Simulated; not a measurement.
# hypothetical GdZn2Si2: parallel and opposed starts, part 2 of 2

Aim: find out whether hypothetical GdZn2Si2 carries moments, and which collinear order costs least.

Plane-wave spin-polarised DFT; first run at LDA with U = 6 eV on Gd f; each input names its own settings.

So far, largest site moment (μB): step 4 (start 1: ferro +) 7.06.

### Step 5. Order 2, typed as antiferro q=(0,1/2,0) +−

Level of this step: LDA with U = 6 eV on Gd f; plane-wave spin-polarised DFT, collinear, default PAW files, self-consistent single point.

Wavevectors q are in fractions of the reciprocal vectors of the first cell as typed.

Now an order with opposed moments, at the same cutoff and smearing.

The cell is doubled to 10 atoms to hold this order.

The input, input.yaml:

```yaml
crystal:
  lattice:
    - [-1.97489539, 1.97489539, 5.30490409]
    - [3.94979078, -3.94979078, 10.60980818]
    - [1.97489539, 1.97489539, -5.30490409]
  atoms:
    - { symbol: Gd, position: [0.0, 0.0, 0.0], spin: 7.0 }
    - { symbol: Gd, position: [0.0, 0.5, 0.0], spin: -7.0 }
    - { symbol: Zn, position: [0.25, 0.375, 0.5] }
    - { symbol: Zn, position: [0.25, 0.875, 0.5] }
    - { symbol: Zn, position: [0.75, 0.125, 0.5] }
    - { symbol: Zn, position: [0.75, 0.625, 0.5] }
    - { symbol: Si, position: [0.61015905, 0.305079525, 0.0] }
    - { symbol: Si, position: [0.61015905, 0.805079525, 0.0] }
    - { symbol: Si, position: [0.38984095, 0.194920475, 0.0] }
    - { symbol: Si, position: [0.38984095, 0.694920475, 0.0] }
magnetization:
  spin_polarized: true
kpoints:
  mp_grid: { grid: [12, 6, 12] }
hamiltonian:
  xc: lda
  hubbard: { sites: [{ species: Gd, l: f, u_eff: 6.0 }] }
scf:
  occupations: { method: fermi_dirac, width: 0.05 }
  lower_state_search: "off"
checkpoint:
  write: ground.run
  compress: false
  write_wavefunctions: false
  write_every: 100000
```

Run with:

```sh
> dft run input.yaml --threads 2 --pin off --max-ram 5120MiB --backend cpu --events-out ev --progress --plain --runs-dir out
```

Numbers of over 12 decimals in the logs are rounded to 6 here.

What it wrote:

```text
[...]
Crystal: 10 atoms, lattice volume = 165.522 Å³
Basis set: ecut = 420 eV, 3229 PW (Γ), FFT grids on a1+a3, a2+2a3, a3
Bands: 69, of which v1, the nominal top of the filled ones, is band 50 counted from 1 (49 counted from 0)
Symmetry: 4 space group operations
[...]
k-points: 242 of 864
[...]
Starting moments: Σ|m| = 14 μB on 2 of 10 sites
Starting magnetic order: antiferromagnet; a translation exchanges its spin sublattices: spin-degenerate at every k-point
[...]
SCF iter   1: F=—  HF=-33679.107018 eV  |F-HF|=—  |Δ(HF+E_count)|=         —  Δρ=1.81e-1 (↑1.81e-1 ↓1.81e-1)  dr2=3.52e1  dr2_m=4.31e1  M=0.000 μB ∫|m|=15.380 μB  β_m=1.00  ethr=3.10e-3  ⟨swp⟩=7.0  Hψ=74004  notcnv=0  defer=180
[...]
SCF iter  17: F=-33677.066090 eV  HF=-33677.066090 eV  |F-HF|=4.82e-9  |Δ(HF+E_count)|=   2.00e-7  Δρ=1.24e-6 (↑1.24e-6 ↓1.24e-6)  dr2=1.61e-8  dr2_m=2.70e-10  M=0.000 μB ∫|m|=14.565 μB  ethr=1.00e-10  ⟨swp⟩=12.8  Hψ=84979  notcnv=0
SCF 1 converged in 17 iterations: F = -33677.066090 eV  dr2 = 1.61e-8
[...]
SCF converged after 17 iterations
Magnetization: 0.0000 μB (50.0000 up, 50.0000 down)
Absolute magnetization: 14.5720 μB (∫|ρ↑−ρ↓|, with the PAW one-centre terms)
[...]
Per-site moments (μB) at R_I (Å): [(7.085659, 1.248890), (-7.085659, 1.248890), (0.000636709, 1.018928), (-0.000636709, 1.018928), (-0.000636709, 1.018928), (0.000636709, 1.018928), (-0.0016701, 0.964232), (0.0016701, 0.964232), (0.0016701, 0.964232), (-0.0016701, 0.964232)]
Free energy (F): -33677.066090 eV
[...]
Internal energy: -33677.040182 eV  (E = F + TS)
E sigma→0 (E₀):  -33677.053136 eV
Entropy (-TS):   -0.025908 eV (-2.591 meV/atom)
Fermi energy:    12.841780 eV
[...]
Occupation matrices written to <dir>
```

It took 2.6 min on 2 threads of Arm Neoverse V2, shared host; peak memory 3.7 GiB; 5 min of CPU time.

Site moment by atom:

| atom | site moment (μB) |
| --- | --- |
| Gd1 | 7.09 |
| Gd2 | -7.09 |
| Zn3 | 0.00 |
| Zn4 | 0.00 |
| Zn5 | 0.00 |
| Zn6 | 0.00 |
| Si7 | 0.00 |
| Si8 | 0.00 |
| Si9 | 0.00 |
| Si10 | 0.00 |

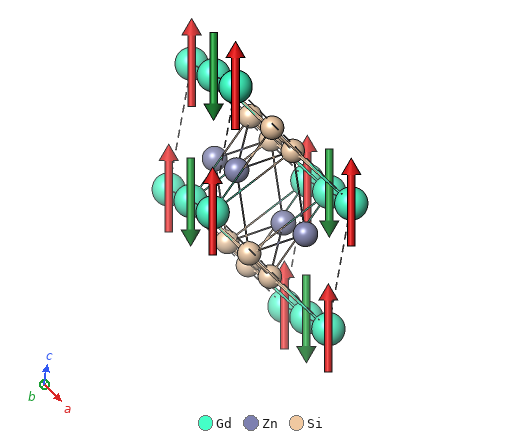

Site moment as arrows, the longest 7.09 μB. Up and down stand for the sign. Arrows give size and sign along the axis of quantisation, drawn up and down the page. The two directions have two colours. Bonds to atoms that aren't drawn are left out. Some periodic images of atoms are drawn too.

The run ends antiferromagnetic, with moments up to 7.09 μB, 1.98 meV an atom below the first run in free energy.

### Step 6. Order 3, typed as antiferro q=(1/2,1/2,1/2) +−

A self-consistent run from these starting moments shows which magnetic state they lead to.

The cell is doubled to 10 atoms to hold this order.

This run holds the same structure in another cell (a 5.995 → 11.990 Å, b 11.990 → 10.610 Å, c 5.995 → 3.950 Å, α 141.5 → 90.0°, β 141.5 → 70.8°, γ 55.5 → 27.8°).

input.yaml, the sections that differ from step 5:

```yaml
crystal:
  lattice:
    - [-3.94979078, 3.94979078, 10.60980818]
    - [0.0, 0.0, 10.60980818]
    - [0.0, 3.94979078, 0.0]
  atoms:
    - { symbol: Gd, position: [0.0, 0.0, 0.0], spin: 7.0 }
    - { symbol: Gd, position: [0.5, 0.0, 0.0], spin: -7.0 }
    - { symbol: Zn, position: [0.5, 0.75, 0.5] }
    - { symbol: Zn, position: [0.0, 0.75, 0.5] }
    - { symbol: Zn, position: [0.0, 0.25, 0.5] }
    - { symbol: Zn, position: [0.5, 0.25, 0.5] }
    - { symbol: Si, position: [0.0, 0.61015905, 0.0] }
    - { symbol: Si, position: [0.5, 0.61015905, 0.0] }
    - { symbol: Si, position: [0.0, 0.38984095, 0.0] }
    - { symbol: Si, position: [0.5, 0.38984095, 0.0] }
kpoints:
  mp_grid: { grid: [6, 12, 12] }
# magnetization, hamiltonian, scf, checkpoint: as in step 5
```

What it wrote:

```text
[...]
Crystal: 10 atoms, lattice volume = 165.522 Å³
Basis set: ecut = 420 eV, 3267 PW (Γ), FFT grids on a1−a2−a3, a2, a3
Bands: 69, of which v1, the nominal top of the filled ones, is band 50 counted from 1 (49 counted from 0)
Symmetry: 16 space group operations
[...]
k-points: 100 of 864
[...]
Starting moments: Σ|m| = 14 μB on 2 of 10 sites
[...]
Free energy (F): -33677.063442 eV
[...]
Internal energy: -33677.037505 eV  (E = F + TS)
E sigma→0 (E₀):  -33677.050473 eV
Entropy (-TS):   -0.025937 eV (-2.594 meV/atom)
Fermi energy:    12.844558 eV
[...]
Occupation matrices written to <dir>
[key lines of the parts left out:]
SCF converged after 15 iterations
Magnetization: -0.0000 μB (50.0000 up, 50.0000 down)
```

Elapsed: 2.1 min, on 2 threads; peak memory 2 GiB.

Site moment by atom:

| atom | site moment (μB) |
| --- | --- |
| Gd1 | 7.08 |
| Gd2 | -7.08 |
| Zn3 | 0.00 |
| Zn4 | 0.00 |
| Zn5 | 0.00 |
| Zn6 | 0.00 |
| Si7 | 0.02 |
| Si8 | -0.02 |
| Si9 | 0.02 |
| Si10 | -0.02 |

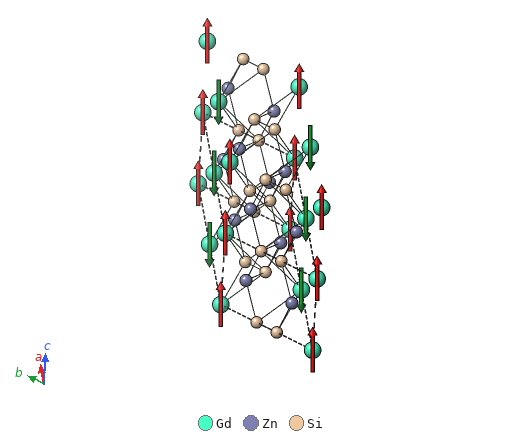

Site moment as arrows, the longest 7.08 μB. Up and down stand for the sign. Arrows give size and sign along the axis of quantisation, drawn up and down the page. The two directions have two colours. Bonds to atoms that aren't drawn are left out. 1×1×2 cells are drawn. Some periodic images of atoms are drawn too.

The run ends antiferromagnetic, with moments up to 7.08 μB, 1.72 meV an atom below the first run in free energy.

### Step 7. Start 4: antiferro q=(0,0,1/2) +−

A self-consistent run from these starting moments shows which magnetic state they lead to.

The cell is doubled to 10 atoms to hold this order.

This run holds the same structure in another cell (a 11.990 → 5.995 Å, b 10.610 → 5.995 Å, c 3.950 → 11.990 Å, α 90.0 → 141.5°, β 70.8 → 141.5°, γ 27.8 → 55.5°).

input.yaml, the sections that differ from step 6:

```yaml
crystal:
  lattice:
    - [-1.97489539, 1.97489539, 5.30490409]
    - [1.97489539, -1.97489539, 5.30490409]
    - [3.94979078, 3.94979078, -10.60980818]
  atoms:
    - { symbol: Gd, position: [0.0, 0.0, 0.0], spin: 7.0 }
    - { symbol: Gd, position: [0.0, 0.0, 0.5], spin: -7.0 }
    - { symbol: Zn, position: [0.25, 0.75, 0.25] }
    - { symbol: Zn, position: [0.25, 0.75, 0.75] }
    - { symbol: Zn, position: [0.75, 0.25, 0.25] }
    - { symbol: Zn, position: [0.75, 0.25, 0.75] }
    - { symbol: Si, position: [0.61015905, 0.61015905, 0.0] }
    - { symbol: Si, position: [0.61015905, 0.61015905, 0.5] }
    - { symbol: Si, position: [0.38984095, 0.38984095, 0.0] }
    - { symbol: Si, position: [0.38984095, 0.38984095, 0.5] }
kpoints:
  mp_grid: { grid: [12, 12, 6] }
# magnetization, hamiltonian, scf, checkpoint: as in step 6
```

What it wrote:

```text
[...]
Crystal: 10 atoms, lattice volume = 165.522 Å³
Basis set: ecut = 420 eV, 3211 PW (Γ), FFT grids on a1+a2+a3, a2, −a1+a2
Bands: 69, of which v1, the nominal top of the filled ones, is band 50 counted from 1 (49 counted from 0)
Symmetry: 8 space group operations
[...]
k-points: 154 of 864
[...]
Starting moments: Σ|m| = 14 μB on 2 of 10 sites
[...]
Free energy (F): -33677.061616 eV
[...]
Internal energy: -33677.035476 eV  (E = F + TS)
E sigma→0 (E₀):  -33677.048546 eV
Entropy (-TS):   -0.026139 eV (-2.614 meV/atom)
Fermi energy:    12.841478 eV
[...]
Occupation matrices written to <dir>
[key lines of the parts left out:]
SCF converged after 16 iterations
Magnetization: 0.0000 μB (50.0000 up, 50.0000 down)
```

Elapsed: 81 s, on 2 threads; peak memory 2.5 GiB; 2.7 min of CPU time.

The run ends antiferromagnetic, with moments up to 7.08 μB, 1.53 meV an atom below the first run in free energy.

### Step 8. Energies of the orders

Lowest of the starts tried; no proof of the ground state. Ranking, by row:

| typed order | final state | order kept | energy over the lowest (meV an atom) | energy (meV a magnetic atom) | largest moment (μB) | net moment (μB a cell) | atoms |
| --- | --- | --- | --- | --- | --- | --- | --- |
| antiferro q=(0,1/2,0) +- | antiferromagnetic | yes | 0 | 0 | 7.086 | 0 | 10 |
| antiferro q=(1/2,1/2,1/2) +- | antiferromagnetic | yes | 0.265 | 1.324 | 7.081 | 0 | 10 |
| antiferro q=(0,0,1/2) +- | antiferromagnetic | yes | 0.447 | 2.237 | 7.082 | 0 | 10 |
| ferro + | ferromagnetic | yes | 1.981 | 9.903 | 7.059 | 7.09 | 5 |

### Step 9. Summary of results

| Quantity | Value |
| --- | --- |
| lowest state found | antiferromagnetic (typed antiferro q=(0,1/2,0) +−) |
| largest site moment in that state | 7.09 μB |
| net moment a cell in that state | 0 μB |
| next state | antiferromagnetic, 1.32 meV a magnetic atom higher |

**Reading.** Of the runs that finished, the antiferromagnetic state from the start «antiferro q=(0,1/2,0) +−» lies lowest, with moments up to 7.09 μB, 1.3 meV a magnetic atom below the next, another antiferromagnetic state. The two lowest states lie so close that the mesh, the functional or spin–orbit coupling could swap them. The moments on Gd change by no more than 1 % between the orders, so they keep their size. Over both relaxations the volume changed by -8.2 %. The shortest Gd–Gd distance went from 4.22 to 3.95 Å.

What this leaves open: Only free energies at a smearing of 0.05 eV are compared; with states at the Fermi level the differences shift at zero width. Only the starts of this study were tried, which is no proof of the ground state: further patterns and wavevectors are not in the ranking. The program's own search for lower states was off in the run that this rests on. The 4f shell is half filled, so it carries no orbital moment to first order.

[Logs and program files are shortened in this print: banners, set-up blocks, solver, clock and traceback lines can be left out without a mark of their own.]

[Logs are printed without paths, hosts, clocks, repeated set-up lines and the standing remarks that a program may print on its own settings, such as how far it seeks lower states.]

[Hosts, paths, dates, database ids (printed as entryN), source tags and the programs' standing remarks are cut or masked in the printed files.]

[Where a cell is said to come from a database of computed structures, the database is the Materials Project.]
